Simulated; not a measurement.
# C₂H₃FN₂: single points with varied inputs, part 2 of 2

Gaussian basis; the settings change from run to run.

## Step 7: wB97X-V/cc-pVTZ-DK

Options: a grid of angular degree 47.

Contents of in.yaml:

```yaml
crystal:
  periodic: [false, false, false]
  atoms:
    - {symbol: F, position_ang: [-1.835124, -0.335922, 0.094768]}
    - {symbol: C, position_ang: [-0.633779, 0.089862, 0.539449]}
    - {symbol: N, position_ang: [0.357351, -0.975544, 0.732726]}
    - {symbol: C, position_ang: [0.999690, -0.419912, -0.231663]}
    - {symbol: N, position_ang: [0.209151, 0.698122, -0.510495]}
    - {symbol: H, position_ang: [-0.782533, 0.731561, 1.410882]}
    - {symbol: H, position_ang: [1.966782, -0.673144, -0.659452]}
    - {symbol: H, position_ang: [-0.189436, 0.827979, -1.432015]}
basis:
  gaussian: {orbitals: cc-pVTZ-DK, final_grid: {core_spheres: 20, valence_spheres: 16, degree: 47}}
hamiltonian: {xc: {name: wB97X-V}}
output: {forces: true}
```

Run with:

```sh
dft run in.yaml --threads 2 --pin off --events-out ev --progress --plain --max-ram 4352MiB
```

The log of the run:

```text
Functional definition: wB97X-V
  name "wB97X-V"
  cite "Mardirossian & Head-Gordon, Phys. Chem. Chem. Phys. 16, 9904 (2014) doi:10.1039/C3CP54374A"
  cite "Becke, J. Chem. Phys. 107, 8554 (1997) doi:10.1063/1.475007"
  cite "Vydrov & Van Voorhis, J. Chem. Phys. 133, 244103 (2010) doi:10.1063/1.3521275"
  parameter omega = 0.3/bohr
  parameter cx = 0.167
  parameter cx1 = 0.603
  parameter cx2 = 1.194
  parameter css0 = 0.556
  parameter css1 = -0.257
  parameter cos0 = 1.219
  parameter cos1 = -1.850
  parameter b = 6.0
  parameter c = 0.01
  exchange = spin_sum(e_x_unif_sr(omega)*poly(b97_u_x, 1 - cx, cx1, cx2)) + cx*exact_x_sr(omega) + exact_x_lr(omega)
  correlation = spin_sum(e_c_pw_same_spin*poly(b97_u_same, css0, css1))
      + integral(e_c_pw_opposite_spin*poly(b97_u_opposite, cos0, cos1)) + vv10(b, c)
1012 factors; their error is unknown
222 factors; integrals over basis functions are off by at most 7.3e-6 eV
mean field evaluation 1: about -7818.9834 eV, gradient 4.7e1 eV
mean field evaluation 2: about -7819.8578 eV, gradient 4.4e1 eV
mean field evaluation 4: about -7823.0894 eV, gradient 2.8e0 eV
mean field evaluation 8: about -7823.1059 eV, gradient 6.7e-2 eV
mean field evaluation 16: about -7823.0849 eV, gradient 2.1e-4 eV
mean field -7823.08489507 eV, -287.4930672163 hartree, gradient 1.1e-5 eV, S^2 0.000000; 0 other end points of the search recorded, 0 dependent functions left out
the calculation of the forces begins
reference -7823.08489365 eV, -287.4930671641 hartree; 19, 19 occupied and 173, 173 virtual orbitals, 1012 factors
Total energy: -7823.08489365 eV, -287.4930671641 hartree
Relativity: scalar
Atom 0 at    -1.835124    -0.335922     0.094768 Å, force    -0.220507    -0.096812    -0.109339 eV/Å
Atom 1 at    -0.633779     0.089862     0.539449 Å, force    -0.039987     0.210601     0.253340 eV/Å
Atom 2 at     0.357351    -0.975544     0.732726 Å, force     0.097281    -0.130008    -0.001951 eV/Å
Atom 3 at     0.999690    -0.419912    -0.231663 Å, force     0.249036    -0.251761     0.009795 eV/Å
Atom 4 at     0.209151     0.698122    -0.510495 Å, force    -0.077768     0.327722    -0.150080 eV/Å
Atom 5 at    -0.782533     0.731561     1.410882 Å, force    -0.001977    -0.007978    -0.007336 eV/Å
Atom 6 at     1.966782    -0.673144    -0.659452 Å, force     0.000527    -0.009829    -0.002476 eV/Å
Atom 7 at    -0.189436     0.827979    -1.432015 Å, force    -0.006605    -0.041936     0.008048 eV/Å
Dipole moment:     0.182430     0.315697    -0.388562 e Å
```

It took 7 s on 2 threads of Arm Neoverse V2, shared host; peak memory 0.48 GiB.

Largest force 0.369 eV/Å, dipole 2.56 D.

## Step 8: wB97X/def2-TZVPD

Options: finite nuclei.

in.yaml, as its differences from that of step 7:

```diff
@@ -12,4 +12,4 @@
 basis:
-  gaussian: {orbitals: cc-pVTZ-DK, final_grid: {core_spheres: 20, valence_spheres: 16, degree: 47}}
-hamiltonian: {xc: {name: wB97X-V}}
+  gaussian: {orbitals: def2-TZVPD, nuclear_model: gaussian}
+hamiltonian: {xc: {name: wB97X}}
 output: {forces: true}
```

Launched as before.

The log of the run:

```text
Functional definition: wB97X
  name "wB97X"
  cite "Chai & Head-Gordon, J. Chem. Phys. 128, 084106 (2008) doi:10.1063/1.2834918"
  cite "Becke, J. Chem. Phys. 107, 8554 (1997) doi:10.1063/1.475007"
  parameter omega = 0.3/bohr
  parameter cx = 0.157706
  parameter cx1 = 0.726479
  parameter cx2 = 1.04760
  parameter cx3 = -5.70635
  parameter cx4 = 13.2794
  parameter css1 = -4.33879
  parameter css2 = 18.2308
  parameter css3 = -31.7430
  parameter css4 = 17.2901
  parameter cos1 = 2.37031
  parameter cos2 = -11.3995
  parameter cos3 = 6.58405
  parameter cos4 = -3.78132
  # The coefficients of nought are those of the uniform gas.
  exchange = spin_sum(e_x_unif_sr(omega)*poly(b97_u_x, 1 - cx, cx1, cx2, cx3, cx4)) + cx*exact_x_sr(omega)
      + exact_x_lr(omega)
  correlation = spin_sum(e_c_pw_same_spin*poly(b97_u_same, 1, css1, css2, css3, css4))
      + integral(e_c_pw_opposite_spin*poly(b97_u_opposite, 1, cos1, cos2, cos3, cos4))
1056 factors; their error is unknown
332 factors; integrals over basis functions are off by at most 2.0e-5 eV
mean field evaluation 1: about -7814.5174 eV, gradient 5.0e1 eV
mean field evaluation 2: about -7815.3804 eV, gradient 4.7e1 eV
mean field evaluation 4: about -7819.1441 eV, gradient 2.9e0 eV
mean field evaluation 8: about -7819.1628 eV, gradient 6.7e-2 eV
mean field evaluation 16: about -7819.1485 eV, gradient 5.2e-4 eV
mean field -7819.14850266 eV, -287.3484074636 hartree, gradient 5.1e-5 eV, S^2 0.000000; 0 other end points of the search recorded, 0 dependent functions left out
the calculation of the forces begins
reference -7819.14846326 eV, -287.3484060157 hartree; 19, 19 occupied and 196, 196 virtual orbitals, 1056 factors
Total energy: -7819.14846326 eV, -287.3484060157 hartree
Atom 0 at    -1.835124    -0.335922     0.094768 Å, force    -0.166219    -0.078005    -0.091546 eV/Å
Atom 1 at    -0.633779     0.089862     0.539449 Å, force     0.160114     0.170362     0.178780 eV/Å
Atom 2 at     0.357351    -0.975544     0.732726 Å, force     0.060540     0.089982    -0.197854 eV/Å
Atom 3 at     0.999690    -0.419912    -0.231663 Å, force     0.075584    -0.160879     0.135661 eV/Å
Atom 4 at     0.209151     0.698122    -0.510495 Å, force    -0.116627     0.044078    -0.054318 eV/Å
Atom 5 at    -0.782533     0.731561     1.410882 Å, force     0.000265    -0.035036    -0.038734 eV/Å
Atom 6 at     1.966782    -0.673144    -0.659452 Å, force    -0.037045    -0.002973     0.010502 eV/Å
Atom 7 at    -0.189436     0.827979    -1.432015 Å, force     0.023388    -0.027530     0.057508 eV/Å
Dipole moment:     0.195198     0.323041    -0.394260 e Å
```

It took 11 s on 2 threads of Arm Neoverse V2, shared host; peak memory 0.59 GiB.

Largest force 0.294 eV/Å, dipole 2.62 D.

## Step 9: B97M-V/6-31++G**

This run has density fitting with def2-universal-jkfit, the search for lower states set to off.

in.yaml, as its differences from that of step 8:

```diff
@@ -12,4 +12,4 @@
 basis:
-  gaussian: {orbitals: def2-TZVPD, nuclear_model: gaussian}
-hamiltonian: {xc: {name: wB97X}}
-output: {forces: true}
+  gaussian: {orbitals: "6-31++G**", fitting: {mean_field: def2-universal-jkfit}}
+hamiltonian: {xc: {name: B97M-V}}
+scf: {lower_state_search: off}
```

Launched as before.

The log of the run:

```text
Functional definition: B97M-V
  name "B97M-V"
  cite "Mardirossian & Head-Gordon, J. Chem. Phys. 142, 074111 (2015) doi:10.1063/1.4907719"
  cite "Becke, J. Chem. Phys. 107, 8554 (1997) doi:10.1063/1.475007"
  cite "Vydrov & Van Voorhis, J. Chem. Phys. 133, 244103 (2010) doi:10.1063/1.3521275"
  # Of w^i u^j: cxij and so on, Table III.
  parameter cx00 = 1.000
  parameter cx01 = 1.308
  parameter cx02 = 1.901
  parameter cx10 = 0.416
  parameter cx11 = 3.070
  parameter css00 = 1.000
  parameter css02 = -1.855
  parameter css10 = -5.668
  parameter css32 = -20.497
  parameter css42 = -20.364
  parameter cos00 = 1.000
  parameter cos01 = 1.573
  parameter cos03 = -6.298
  parameter cos10 = 2.535
  parameter cos32 = -6.427
  parameter b = 6.0
  parameter c = 0.01
  gx(w, u) = cx00 + cx01*u + cx02*u^2 + (cx10 + cx11*u)*w
  gss(w, u) = css00 + css02*u^2 + css10*w + (css32*w^3 + css42*w^4)*u^2
  gos(w, u) = cos00 + cos01*u + cos03*u^3 + cos10*w + cos32*w^3*u^2
  exchange = spin_sum(e_x_unif_s*gx(b97_w, b97_u_x))
  correlation = spin_sum(e_c_pw_mod_same_spin*gss(b97_w, b97_u_same))
      + integral(e_c_pw_mod_opposite_spin*gos(b97_w_opposite, b97_u_opposite)) + vv10(b, c)
these checks for a lower state are left out or cut short: stability, starts, cluster_reference, orbital_swaps, neighbouring_geometries, increment
435 factors; integrals over basis functions are off by at most 1.9e-1 eV
mean field evaluation 1: about -7809.2308 eV, gradient 5.9e1 eV
mean field evaluation 2: about -7797.2561 eV, gradient 9.1e1 eV
mean field evaluation 4: about -7816.6245 eV, gradient 1.0e1 eV
mean field evaluation 8: about -7816.8511 eV, gradient 1.6e-1 eV
mean field evaluation 16: about -7816.8512 eV, gradient 5.6e-5 eV
mean field -7816.85119205 eV, -287.2639828556 hartree, gradient 4.8e-6 eV, S^2 0.000000; 0 other end points of the search recorded, 0 dependent functions left out
reference -7816.85130667 eV, -287.2639870682 hartree; 19, 19 occupied and 94, 94 virtual orbitals, 435 factors
Total energy: -7816.85130667 eV, -287.2639870682 hartree
Checks for a lower state left out: stability, starts, cluster_reference, orbital_swaps, neighbouring_geometries, increment
```

Run time: 3.1 s. Hardware: 2 threads of Arm Neoverse V2, shared host.

## Step 10: wB97M-V/6-31G

Set apart from the defaults: charge -1, multiplicity 2, restricted open-shell orbitals.

in.yaml, as its differences from that of step 9:

```diff
@@ -12,4 +12,5 @@
 basis:
-  gaussian: {orbitals: "6-31++G**", fitting: {mean_field: def2-universal-jkfit}}
-hamiltonian: {xc: {name: B97M-V}}
-scf: {lower_state_search: off}
+  gaussian: {orbitals: 6-31G}
+total_charge: -1
+magnetization: {spin_polarized: false, initial_magnetization: 1}
+hamiltonian: {xc: {name: wB97M-V}}
```

Same command.

The log of the run:

```text
Functional definition: wB97M-V
  name "wB97M-V"
  cite "Mardirossian & Head-Gordon, J. Chem. Phys. 144, 214110 (2016) doi:10.1063/1.4952647"
  cite "Becke, J. Chem. Phys. 107, 8554 (1997) doi:10.1063/1.475007"
  cite "Vydrov & Van Voorhis, J. Chem. Phys. 133, 244103 (2010) doi:10.1063/1.3521275"
  # Of w^i u^j: cxij and so on, Table III.
  parameter omega = 0.3/bohr
  parameter cx = 0.15
  parameter cx01 = 1.007
  parameter cx10 = 0.259
  parameter css00 = 0.443
  parameter css04 = -1.437
  parameter css10 = -4.535
  parameter css20 = -3.390
  parameter css43 = 4.278
  parameter cos00 = 1.000
  parameter cos10 = 1.358
  parameter cos20 = 2.924
  parameter cos21 = -8.812
  parameter cos60 = -1.390
  parameter cos61 = 9.142
  parameter b = 6.0
  parameter c = 0.01
  gx(w, u) = 1 - cx + cx01*u + cx10*w
  gss(w, u) = css00 + css04*u^4 + css10*w + css20*w^2 + css43*w^4*u^3
  gos(w, u) = cos00 + cos10*w + (cos20 + cos21*u)*w^2 + (cos60 + cos61*u)*w^6
  exchange = spin_sum(e_x_unif_sr(omega)*gx(b97_w, b97_u_x)) + cx*exact_x_sr(omega) + exact_x_lr(omega)
  correlation = spin_sum(e_c_pw_mod_same_spin*gss(b97_w, b97_u_same))
      + integral(e_c_pw_mod_opposite_spin*gos(b97_w_opposite, b97_u_opposite)) + vv10(b, c)
689 factors; integrals over basis functions are off by at most 2.1e-4 eV
231 factors; integrals over basis functions are off by at most 4.0e-6 eV
mean field evaluation 1: about -7805.6973 eV, gradient 4.1e1 eV
mean field evaluation 2: about -7805.8078 eV, gradient 4.1e1 eV
mean field evaluation 4: about -7809.9473 eV, gradient 3.9e0 eV
mean field evaluation 8: about -7809.9912 eV, gradient 3.5e-1 eV
mean field evaluation 16: about -7809.9921 eV, gradient 4.7e-4 eV
mean field -7809.99213333 eV, -287.0119170971 hartree, gradient 3.6e-5 eV, S^2 0.750000; 0 other end points of the search recorded, 0 dependent functions left out
reference -7809.99215630 eV, -287.0119179411 hartree; 20, 19 occupied and 31, 32 virtual orbitals, 689 factors
Total energy: -7809.99215630 eV, -287.0119179411 hartree
```

Run time: 8 s. Hardware: 2 threads of Arm Neoverse V2, shared host.

## Step 11: All runs side by side

```tsv
level	charge	multiplicity	geometry	functions	energy (eV)	time
PBE0-DH/aug-pcseg-2	0	1	relaxed	299	-7812.373	34 s
rPW86-PBE/def2-mTZVP	0	1	relaxed	104	-7831.872	4.7 s
B3LYP5/def2-TZVP	0	1	relaxed, point charge	173	-7817.070	2.6 s
wB97M-V/def2-SVP	0	1	relaxed	85	-7809.387	3.7 s
revPBE/6-31G	0	1	relaxed	51	-7817.107	1.6 s
wB97X-V/cc-pVTZ-DK	0	1	relaxed	192	-7823.085	7 s
wB97X/def2-TZVPD	0	1	relaxed	215	-7819.148	11 s
B97M-V/6-31++G**	0	1	relaxed	113	-7816.851	3.1 s
wB97M-V/6-31G	-1	2	relaxed	51	-7809.992	8 s
```

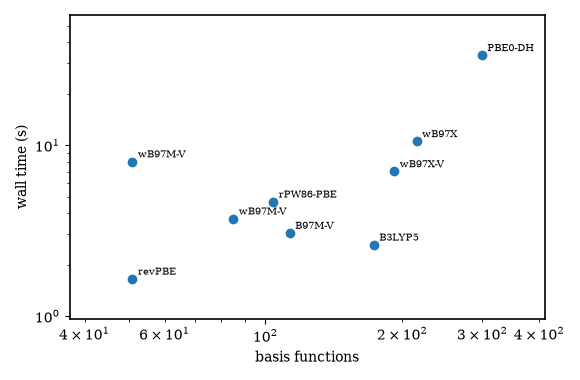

Wall time against the number of basis functions (shared host).

## Step 12: Summary of results

What follows sums up all 2 parts.

| quantity | value |
| --- | --- |
| runs | 9 |
| quickest | revPBE/6-31G, 1.6 s |
| slowest | PBE0-DH/aug-pcseg-2, 34 s |
| spread of total energies, same state and geometry | 22.5 eV |
| dipole, same state and geometry | 2.56 to 2.62 D |

In words: PBE0-DH/aug-pcseg-2 took 20 times as long as revPBE/6-31G. The jobs differ in tasks and options as well as level. Total energies at one charge and spin differ by 22 eV between levels, so only differences within one level mean anything. At the PBE0-D4/def2-TZVP geometry and in the same state, runs without warnings or point charges leave forces up to 1.36 eV/Å (rPW86-PBE/def2-mTZVP). At that geometry and state the dipole changes by 3 % between the lowest and highest value.
